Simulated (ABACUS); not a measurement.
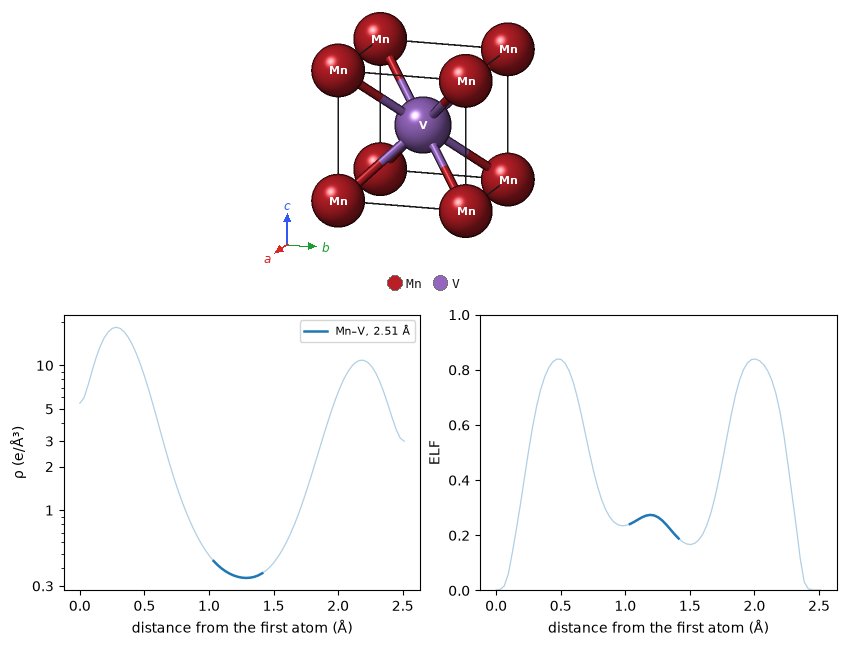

Figure. MnV. Valence charge density (pseudo) and ELF along straight lines between neighbouring atoms. Thin, pale parts lie inside the atomic spheres. The structure is drawn too.

Space group Pm-3m; computed pressure about −6 GPa in this cell; spin-polarised, but the moments vanished.

These are results of ABACUS 3.10.1, Kohn-Sham DFT of a periodic cell, PBE, PseudoDojo NC SR 0.4.1 PBE standard, not measurements.

In a pseudopotential calculation such maps are meaningful between the atoms, not at the nuclei.

```
Mn V
1.0
     2.90000    0.00000    0.00000
     0.00000    2.90000    0.00000
     0.00000    0.00000    2.90000
Mn V
1 1
Cartesian
  0.0000 0.0000 0.0000
  1.4500 1.4500 1.4500
```

Question: What can be read from the curves?

Answer: Mn–V (2.51 Å): the density is about 0.34 e/Å³ at the midpoint; the ELF is about 0.25 at the midpoint; no shared electron pair shows on this line.

Time and hardware: the PBE single point behind this (2 atoms in its input) needed 38 s of wall time on 4 MPI ranks of AMD EPYC 7B13 (Zen 3). Command: `OMP_NUM_THREADS=1 mpirun -np 4 abacus > log`. The host was shared with other jobs.
